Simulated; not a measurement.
**CH2ClFOSi: a spread of methods and bases**

How do the results and run time of CH2ClFOSi respond when the settings are drawn wide?

Method: the settings change from run to run; program: unnamed code, Gaussian basis.

### Step 1. The relaxed structure

An earlier PBE0-D4 in a triple-zeta def2 set relaxation fixed the geometry.

7 atoms, charge 0, spin multiplicity 1.

Atoms are counted from 1 here; the program's logs count them from 0.

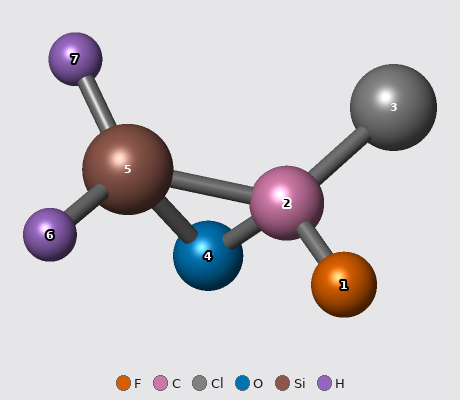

The structure; fluorine orange, carbon pink, chlorine grey, oxygen blue, silicon brown, hydrogen purple; atoms are numbered from 1 in the order of the file.

Geometry (Å):

```
F    -0.3090   -1.2306    1.5173
C     0.2623   -0.6947    0.4251
Cl    1.8541   -1.4107    0.2087
O    -0.5583   -0.7793   -0.7000
Si   -0.2905    0.8539   -0.3507
H    -1.4591    1.5997    0.1553
H     0.5616    1.5937   -1.3014
```

### Step 2. CAM-B3LYP/def2-TZVP

Options: finite nuclei.

Input file in.yaml:

```yaml
crystal:
  periodic: [false, false, false]
  atoms:
    - {symbol: F, position_ang: [-0.309050, -1.230642, 1.517303]}
    - {symbol: C, position_ang: [0.262293, -0.694716, 0.425102]}
    - {symbol: Cl, position_ang: [1.854126, -1.410664, 0.208677]}
    - {symbol: O, position_ang: [-0.558260, -0.779308, -0.699959]}
    - {symbol: Si, position_ang: [-0.290459, 0.853911, -0.350738]}
    - {symbol: H, position_ang: [-1.459079, 1.599713, 0.155289]}
    - {symbol: H, position_ang: [0.561629, 1.593707, -1.301374]}
basis:
  gaussian: {orbitals: def2-TZVP, nuclear_model: gaussian}
hamiltonian: {xc: {name: CAM-B3LYP}}
output: {forces: true}
```

Run with:

```
$ dft run in.yaml --threads 2 --pin off --events-out ev --progress --plain --max-ram 4352MiB
```

The program printed, shortened:

```text
Functional definition: CAM-B3LYP
  name "CAM-B3LYP"
  cite "Yanai, Tew & Handy, Chem. Phys. Lett. 393, 51 (2004) doi:10.1016/j.cplett.2004.06.011"
  cite "Iikura, Tsuneda, Yanai & Hirao, J. Chem. Phys. 115, 3540 (2001) doi:10.1063/1.1383587"
  cite "Becke, Phys. Rev. A 38, 3098 (1988) doi:10.1103/PhysRevA.38.3098"
  cite "Lee, Yang & Parr, Phys. Rev. B 37, 785 (1988) doi:10.1103/PhysRevB.37.785"
  cite "Vosko, Wilk & Nusair, Can. J. Phys. 58, 1200 (1980) doi:10.1139/p80-159"
[...]
  # Exact exchange under (alpha + beta erf(omega r))/r, Becke's under what is left of 1/r.
[...]
1099 factors; their error is unknown
246 factors; integrals over basis functions are off by at most 1.3e-5 eV
[...]
mean field -26234.83716413 eV, -964.1124831706 hartree, gradient 4.8e-5 eV, S^2 0.000000; 0 other end points of the search recorded, 0 dependent functions left out
[...]
reference -26234.83728447 eV, -964.1124875930 hartree; 28, 28 occupied and 151, 151 virtual orbitals, 1099 factors
Total energy: -26234.83728447 eV, -964.1124875930 hartree
Atom 0 at    -0.309050    -1.230642     1.517303 Å, force    -0.074707    -0.070458     0.122353 eV/Å
Atom 1 at     0.262293    -0.694716     0.425102 Å, force     0.055101     0.227727    -0.104467 eV/Å
Atom 2 at     1.854126    -1.410664     0.208677 Å, force     0.068896    -0.064953     0.001998 eV/Å
Atom 3 at    -0.558260    -0.779308    -0.699959 Å, force    -0.014538     0.127971    -0.024452 eV/Å
Atom 4 at    -0.290459     0.853911    -0.350738 Å, force    -0.083244    -0.093489    -0.062400 eV/Å
Atom 5 at    -1.459079     1.599713     0.155289 Å, force     0.132516    -0.063947    -0.042494 eV/Å
Atom 6 at     0.561629     1.593707    -1.301374 Å, force    -0.084025    -0.062852     0.109462 eV/Å
Dipole moment:    -0.077472     0.707367    -0.142302 e Å
```

Run time: 3.8 s. Hardware: 2 threads of Arm Neoverse V2, shared host; peak memory 0.46 GiB.

Largest force 0.257 eV/Å, dipole 3.49 D.

### Step 3. PBE-QIDH/6-31++G**

Edit in.yaml of step 2 so:

```diff
@@ -11,4 +11,3 @@
 basis:
-  gaussian: {orbitals: def2-TZVP, nuclear_model: gaussian}
-hamiltonian: {xc: {name: CAM-B3LYP}}
-output: {forces: true}
+  gaussian: {orbitals: "6-31++G**"}
+hamiltonian: {xc: {name: PBE-QIDH}}
```

The command is unchanged.

The program printed, shortened:

```text
Functional definition: PBE-QIDH
  name "PBE-QIDH"
  cite "Brémond, Sancho-García, Pérez-Jiménez & Adamo, J. Chem. Phys. 141, 031101 (2014) doi:10.1063/1.4890314"
  cite "Perdew, Burke & Ernzerhof, Phys. Rev. Lett. 77, 3865 (1996) doi:10.1103/PhysRevLett.77.3865"
[...]
986 factors; integrals over basis functions are off by at most 8.3e-4 eV
[...]
mean field -26203.69240643 eV, -962.9679344356 hartree, gradient 9.6e-6 eV, S^2 0.000000; 0 other end points of the search recorded, 0 dependent functions left out
13 core orbitals not correlated: weight in the atoms' cores, before any rotation towards them, 1.000 or more for the frozen orbitals, at most 0.000 for the correlated occupied ones
reference -26203.69243076 eV, -962.9679353297 hartree; 15, 15 occupied and 87, 87 virtual orbitals, 986 factors
second order -22.20326350 eV of doubles, -0.00000000 eV of singles
Total energy: -26211.09351859 eV, -963.2399202909 hartree
```

Run time: 2.8 s. Hardware: 2 threads of Arm Neoverse V2, shared host.

### Step 4. SVWN5/aug-cc-pVDZ

Set apart from the defaults: charge +1, multiplicity 2, atoms shaken by 0.03 Å.

Input file in.yaml:

```yaml
crystal:
  periodic: [false, false, false]
  atoms:
    - {symbol: F, position_ang: [-0.341256, -1.245510, 1.564956]}
    - {symbol: C, position_ang: [0.247920, -0.688221, 0.397365]}
    - {symbol: Cl, position_ang: [1.824658, -1.402154, 0.222989]}
    - {symbol: O, position_ang: [-0.555798, -0.765776, -0.657522]}
    - {symbol: Si, position_ang: [-0.219877, 0.876507, -0.344620]}
    - {symbol: H, position_ang: [-1.457795, 1.593273, 0.181065]}
    - {symbol: H, position_ang: [0.618199, 1.662887, -1.310826]}
basis:
  gaussian: {orbitals: aug-cc-pVDZ}
total_charge: 1
magnetization: {spin_polarized: true, initial_magnetization: 1}
hamiltonian: {xc: {name: SVWN5}}
output: {forces: true}
```

The command is unchanged.

The program printed, shortened:

```text
Functional definition: SVWN5
  name "SVWN5"
  cite "Dirac, Proc. Camb. Phil. Soc. 26, 376 (1930) doi:10.1017/S0305004100016108"
  cite "Slater, Phys. Rev. 81, 385 (1951) doi:10.1103/PhysRev.81.385"
  cite "Vosko, Wilk & Nusair, Can. J. Phys. 58, 1200 (1980) doi:10.1139/p80-159"
[...]
1361 factors; their error is unknown
[...]
mean field -26110.58814736 eV, -959.5464160233 hartree, gradient 2.2e-5 eV, S^2 0.750741; 4 other end points of the search recorded, 0 dependent functions left out
[...]
reference -26110.58820399 eV, -959.5464181043 hartree; 28, 27 occupied and 113, 114 virtual orbitals, 1361 factors
Total energy: -26110.58820399 eV, -959.5464181043 hartree
Atom 0 at    -0.341256    -1.245510     1.564956 Å, force     1.044208     1.858164    -1.913285 eV/Å
Atom 1 at     0.247920    -0.688221     0.397365 Å, force     0.250050    -6.772674     3.403186 eV/Å
Atom 2 at     1.824658    -1.402154     0.222989 Å, force     0.001960     0.824260     0.188569 eV/Å
Atom 3 at    -0.555798    -0.765776    -0.657522 Å, force    -0.198921     0.099156    -0.338965 eV/Å
Atom 4 at    -0.219877     0.876507    -0.344620 Å, force    -1.933477     4.653016    -1.717125 eV/Å
Atom 5 at    -1.457795     1.593273     0.181065 Å, force     0.473903    -0.306501     0.239950 eV/Å
Atom 6 at     0.618199     1.662887    -1.310826 Å, force     0.362276    -0.355421     0.137670 eV/Å
Dipole moment:     0.025519     0.858505    -0.343824 e Å
```

Run time: 3.3 s. Hardware: 2 threads of Arm Neoverse V2, shared host.

Largest force 7.584 eV/Å, ⟨S²⟩ 0.751.

### Step 5. RPBE/aug-pcseg-2

Options: atoms shaken by 0.08 Å, density fitting with def2-universal-jkfit, D4 dispersion.

Input file in.yaml:

```yaml
crystal:
  periodic: [false, false, false]
  atoms:
    - {symbol: F, position_ang: [-0.279766, -1.240470, 1.575757]}
    - {symbol: C, position_ang: [0.217719, -0.667466, 0.398329]}
    - {symbol: Cl, position_ang: [1.688050, -1.456952, 0.258899]}
    - {symbol: O, position_ang: [-0.533684, -0.847652, -0.767606]}
    - {symbol: Si, position_ang: [-0.304618, 0.930519, -0.376393]}
    - {symbol: H, position_ang: [-1.340621, 1.625484, 0.308518]}
    - {symbol: H, position_ang: [0.641540, 1.601106, -1.220408]}
basis:
  gaussian: {orbitals: aug-pcseg-2, fitting: {mean_field: def2-universal-jkfit}}
hamiltonian: {xc: {name: RPBE}, dispersion: d4}
```

The command is unchanged.

The program printed:

```text
Functional definition: RPBE
  name "RPBE"
  cite "Hammer, Hansen & Nørskov, Phys. Rev. B 59, 7413 (1999) doi:10.1103/PhysRevB.59.7413"
  cite "Perdew, Burke & Ernzerhof, Phys. Rev. Lett. 77, 3865 (1996) doi:10.1103/PhysRevLett.77.3865"
  parameter kappa = 0.804
  parameter beta = 0.06672455060314922
  exchange = rpbe_x(kappa = kappa, mu = beta*pi^2/3)
  correlation = pbe_c(beta = beta)
521 factors; integrals over basis functions are off by at most 1.2e0 eV
mean field evaluation 1: about -26226.2752 eV, gradient 6.1e1 eV
mean field evaluation 2: about -26153.6612 eV, gradient 1.8e2 eV
mean field evaluation 4: about -26232.6396 eV, gradient 2.4e1 eV
mean field evaluation 8: about -26233.6437 eV, gradient 1.4e-1 eV
mean field evaluation 16: about -26233.6446 eV, gradient 4.1e-5 eV
mean field -26233.64461558 eV, -964.0686578197 hartree, gradient 4.1e-5 eV, S^2 0.000000; 0 other end points of the search recorded, 0 dependent functions left out
reference -26233.64467849 eV, -964.0686601313 hartree; 28, 28 occupied and 256, 256 virtual orbitals, 521 factors
Total energy: -26234.27876989 eV, -964.0919625606 hartree
```

It took 3.5 s on 2 threads of Arm Neoverse V2, shared host.

### Step 6. BHLYP/cc-pVDZ

This run has charge +1, multiplicity 2, D4 dispersion.

Input file in.yaml:

```yaml
crystal:
  periodic: [false, false, false]
  atoms:
    - {symbol: F, position_ang: [-0.309050, -1.230642, 1.517303]}
    - {symbol: C, position_ang: [0.262293, -0.694716, 0.425102]}
    - {symbol: Cl, position_ang: [1.854126, -1.410664, 0.208677]}
    - {symbol: O, position_ang: [-0.558260, -0.779308, -0.699959]}
    - {symbol: Si, position_ang: [-0.290459, 0.853911, -0.350738]}
    - {symbol: H, position_ang: [-1.459079, 1.599713, 0.155289]}
    - {symbol: H, position_ang: [0.561629, 1.593707, -1.301374]}
basis:
  gaussian: {orbitals: cc-pVDZ}
total_charge: 1
magnetization: {spin_polarized: true, initial_magnetization: 1}
hamiltonian: {xc: {name: BHLYP}, dispersion: d4}
output: {forces: true}
```

Same command.

The program printed, shortened:

```text
Functional definition: BHLYP
  name "BHLYP"
  cite "Becke, J. Chem. Phys. 98, 1372 (1993) doi:10.1063/1.464304"
  cite "Becke, Phys. Rev. A 38, 3098 (1988) doi:10.1103/PhysRevA.38.3098"
  cite "Lee, Yang & Parr, Phys. Rev. B 37, 785 (1988) doi:10.1103/PhysRevB.37.785"
[...]
853 factors; integrals over basis functions are off by at most 1.0e-3 eV
[...]
mean field -26220.02556159 eV, -963.5681668170 hartree, gradient 6.3e-5 eV, S^2 0.758718; 2 other end points of the search recorded, 0 dependent functions left out
[...]
reference -26220.02570689 eV, -963.5681721563 hartree; 28, 27 occupied and 60, 61 virtual orbitals, 853 factors
Total energy: -26220.21610725 eV, -963.5751692405 hartree
Atom 0 at    -0.309050    -1.230642     1.517303 Å, force     0.673082     1.687700    -1.353281 eV/Å
Atom 1 at     0.262293    -0.694716     0.425102 Å, force     0.354901    -7.281818     1.290796 eV/Å
Atom 2 at     1.854126    -1.410664     0.208677 Å, force    -0.751588     1.289758     0.230933 eV/Å
Atom 3 at    -0.558260    -0.779308    -0.699959 Å, force     0.947450     0.597960     1.655860 eV/Å
Atom 4 at    -0.290459     0.853911    -0.350738 Å, force    -1.780090     4.281110    -2.587785 eV/Å
Atom 5 at    -1.459079     1.599713     0.155289 Å, force     0.228636    -0.274699     0.423311 eV/Å
Atom 6 at     0.561629     1.593707    -1.301374 Å, force     0.327609    -0.300010     0.340165 eV/Å
Dipole moment:    -0.091937     0.971124    -0.252872 e Å
```

Wall time 3.9 s (2 threads of Arm Neoverse V2, shared host).

Largest force 7.404 eV/Å, ⟨S²⟩ 0.759.

### Step 7. MP2/aug-cc-pVDZ

Set apart from the defaults: unrestricted orbitals.

Edit in.yaml of step 6 so:

```diff
@@ -11,6 +11,5 @@
 basis:
-  gaussian: {orbitals: cc-pVDZ}
-total_charge: 1
-magnetization: {spin_polarized: true, initial_magnetization: 1}
-hamiltonian: {xc: {name: BHLYP}, dispersion: d4}
-output: {forces: true}
+  gaussian: {orbitals: aug-cc-pVDZ}
+magnetization: {spin_polarized: true, initial_magnetization: 0}
+hamiltonian: {xc: {name: HF}}
+correlation: {method: mp2}
```

Same command.

The program printed:

```text
Functional definition: HF
  name "HF"
  cite "Fock, Z. Phys. 61, 126 (1930) doi:10.1007/BF01340294"
  parent pbe
  exchange = exact_x
  correlation = 0
1380 factors; integrals over basis functions are off by at most 5.6e-4 eV
mean field evaluation 1: about -26167.0746 eV, gradient 2.8e1 eV
mean field evaluation 2: about -26167.0763 eV, gradient 2.8e1 eV
mean field evaluation 4: about -26170.6536 eV, gradient 2.7e0 eV
mean field evaluation 8: about -26170.7219 eV, gradient 8.0e-2 eV
mean field -26170.72196454 eV, -961.7562930443 hartree, gradient 2.8e-6 eV, S^2 0.000000; 0 other end points of the search recorded, 0 dependent functions left out
13 core orbitals not correlated: weight in the atoms' cores, before any rotation towards them, 1.000 or more for the frozen orbitals, at most 0.000 for the correlated occupied ones
reference -26170.72196454 eV, -961.7562930443 hartree; 15, 15 occupied and 113, 113 virtual orbitals, 1380 factors
second order -21.31791567 eV of doubles, -0.00000000 eV of singles
Total energy: -26192.03988021 eV, -962.5397119954 hartree
```

It took 2.9 s on 2 threads of Arm Neoverse V2, shared host.

⟨S²⟩ 0.000.

### Step 8. BCCD(T)/cc-pVDZ

This run has correlated electrons set to all.

Edit in.yaml of step 7 so:

```diff
@@ -11,5 +11,4 @@
 basis:
-  gaussian: {orbitals: aug-cc-pVDZ}
-magnetization: {spin_polarized: true, initial_magnetization: 0}
+  gaussian: {orbitals: cc-pVDZ}
 hamiltonian: {xc: {name: HF}}
-correlation: {method: mp2}
+correlation: {method: bccd_t, electrons: all}
```

Launched as before.

The program printed, shortened:

```text
Functional definition: HF
  name "HF"
  cite "Fock, Z. Phys. 61, 126 (1930) doi:10.1007/BF01340294"
  parent pbe
[...]
853 factors; integrals over basis functions are off by at most 1.0e-3 eV
[...]
mean field -26170.00704488 eV, -961.7300202315 hartree, gradient 2.0e-6 eV, S^2 0.000000; 0 other end points of the search recorded, 0 dependent functions left out
reference -26170.00704488 eV, -961.7300202315 hartree; 28, 28 occupied and 60, 60 virtual orbitals, 853 factors
second order -20.50332466 eV of doubles, -0.00000000 eV of singles
cycle   1  -20.64124647 eV  change   -1.4e-1 eV  update   1.2e-1
[...]
cycle  10  -21.26576325 eV  change   -5.5e-5 eV  update   1.9e-5
perturbative correction -0.66454338 eV, -0.0244215188 hartree
Total energy: -26191.93735152 eV, -962.5359441354 hartree
```

Run time: 18 s. Hardware: 2 threads of Arm Neoverse V2, shared host; peak memory 0.63 GiB.

### Step 9. SPW92/aug-cc-pVTZ

Set apart from the defaults: a point charge of 2.00 e beside it.

Edit in.yaml of step 8 so:

```diff
@@ -11,4 +11,3 @@
 basis:
-  gaussian: {orbitals: cc-pVDZ}
-hamiltonian: {xc: {name: HF}}
-correlation: {method: bccd_t, electrons: all}
+  gaussian: {orbitals: aug-cc-pVTZ, point_charges: [{charge: 2.00, position_ang: [6.415, 0.602, 0.153]}]}
+hamiltonian: {xc: {name: SPW92}}
```

Same command.

The program printed:

```text
Functional definition: SPW92
  name "SPW92"
  cite "Dirac, Proc. Camb. Phil. Soc. 26, 376 (1930) doi:10.1017/S0305004100016108"
  cite "Slater, Phys. Rev. 81, 385 (1951) doi:10.1103/PhysRev.81.385"
  cite "Perdew & Wang, Phys. Rev. B 45, 13244 (1992) doi:10.1103/PhysRevB.45.13244"
  exchange = slater_x
  correlation = pw_c
1428 factors; their error is unknown
mean field evaluation 1: about -26117.1425 eV, gradient 5.9e1 eV
mean field evaluation 2: about -26012.4884 eV, gradient 1.8e2 eV
mean field evaluation 4: about -26122.9750 eV, gradient 1.7e1 eV
mean field evaluation 8: about -26123.5305 eV, gradient 1.8e-1 eV
mean field evaluation 16: about -26123.4904 eV, gradient 1.8e-4 eV
mean field -26123.49035251 eV, -960.0205633171 hartree, gradient 2.2e-5 eV, S^2 0.000000; 0 other end points of the search recorded, 0 dependent functions left out
reference -26123.49040878 eV, -960.0205653848 hartree; 28, 28 occupied and 256, 256 virtual orbitals, 1428 factors
Total energy: -26123.49040878 eV, -960.0205653848 hartree
```

Wall time 2.7 s (2 threads of Arm Neoverse V2, shared host); peak memory 0.43 GiB.

### Step 10. RPBE/aug-cc-pVDZ

This run has atoms shaken by 0.08 Å, a grid of angular degree 11, D4 dispersion.

Input file in.yaml:

```yaml
crystal:
  periodic: [false, false, false]
  atoms:
    - {symbol: F, position_ang: [-0.258434, -1.251911, 1.570931]}
    - {symbol: C, position_ang: [0.282479, -0.682309, 0.416230]}
    - {symbol: Cl, position_ang: [1.878741, -1.376951, 0.193490]}
    - {symbol: O, position_ang: [-0.568859, -0.914219, -0.605817]}
    - {symbol: Si, position_ang: [-0.321859, 0.928502, -0.322650]}
    - {symbol: H, position_ang: [-1.545391, 1.652183, 0.039029]}
    - {symbol: H, position_ang: [0.573262, 1.698350, -1.220504]}
basis:
  gaussian: {orbitals: aug-cc-pVDZ, final_grid: {core_spheres: 5, valence_spheres: 4, degree: 11}}
hamiltonian: {xc: {name: RPBE}, dispersion: d4}
```

Launched as before.

The program printed:

```text
Functional definition: RPBE
  name "RPBE"
  cite "Hammer, Hansen & Nørskov, Phys. Rev. B 59, 7413 (1999) doi:10.1103/PhysRevB.59.7413"
  cite "Perdew, Burke & Ernzerhof, Phys. Rev. Lett. 77, 3865 (1996) doi:10.1103/PhysRevLett.77.3865"
  parameter kappa = 0.804
  parameter beta = 0.06672455060314922
  exchange = rpbe_x(kappa = kappa, mu = beta*pi^2/3)
  correlation = pbe_c(beta = beta)
1361 factors; their error is unknown
mean field evaluation 1: about -26224.0307 eV, gradient 5.9e1 eV
mean field evaluation 2: about -26139.5915 eV, gradient 1.9e2 eV
mean field evaluation 4: about -26230.4290 eV, gradient 2.2e1 eV
mean field evaluation 8: about -26231.3559 eV, gradient 1.5e-1 eV
mean field evaluation 16: about -26231.2641 eV, gradient 3.3e-4 eV
mean field -26231.26407813 eV, -963.9811746820 hartree, gradient 8.1e-5 eV, S^2 0.000000; 0 other end points of the search recorded, 0 dependent functions left out
reference -26231.26413240 eV, -963.9811766764 hartree; 28, 28 occupied and 113, 113 virtual orbitals, 1361 factors
Total energy: -26231.88432305 eV, -964.0039682623 hartree
```

It took 1.1 s on 2 threads of Arm Neoverse V2, shared host.

### Step 11. The runs in one table

| level | charge | multiplicity | geometry | functions | energy (eV) | time |
| --- | --- | --- | --- | --- | --- | --- |
| CAM-B3LYP/def2-TZVP | 0 | 1 | relaxed | 179 | -26234.837 | 3.8 s |
| PBE-QIDH/6-31++G** | 0 | 1 | relaxed | 115 | -26211.094 | 2.8 s |
| SVWN5/aug-cc-pVDZ | 1 | 2 | shaken | 141 | -26110.588 | 3.3 s |
| RPBE/aug-pcseg-2 | 0 | 1 | shaken | 284 | -26234.279 | 3.5 s |
| BHLYP/cc-pVDZ | 1 | 2 | relaxed | 88 | -26220.216 | 3.9 s |
| MP2/aug-cc-pVDZ | 0 | 1 | relaxed | 141 | -26192.040 | 2.9 s |
| BCCD(T)/cc-pVDZ | 0 | 1 | relaxed | 88 | -26191.937 | 18 s |
| SPW92/aug-cc-pVTZ | 0 | 1 | relaxed, point charge | 284 | -26123.490 | 2.7 s |
| RPBE/aug-cc-pVDZ | 0 | 1 | shaken | 141 | -26231.884 | 1.1 s |

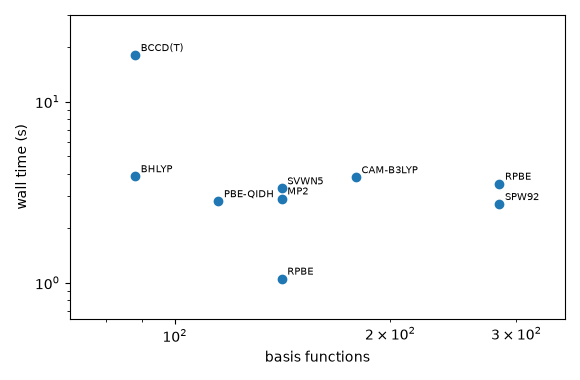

Wall time against the number of basis functions (shared host).

### Step 12. Outcome

| quantity | value |
| --- | --- |
| runs | 9 |
| quickest | RPBE/aug-cc-pVDZ, 1.1 s |
| slowest | BCCD(T)/cc-pVDZ, 18 s |
| spread of total energies, same state and geometry | 42.9 eV |

Run time spans a factor of 17, from RPBE/aug-cc-pVDZ to BCCD(T)/cc-pVDZ. The jobs differ in tasks and options as well as level. Total energies at one charge and spin differ by 43 eV between levels, so only differences within one level mean anything. At the PBE0-D4/def2-TZVP geometry and in the same state, runs without warnings or point charges leave forces up to 0.26 eV/Å (CAM-B3LYP/def2-TZVP).
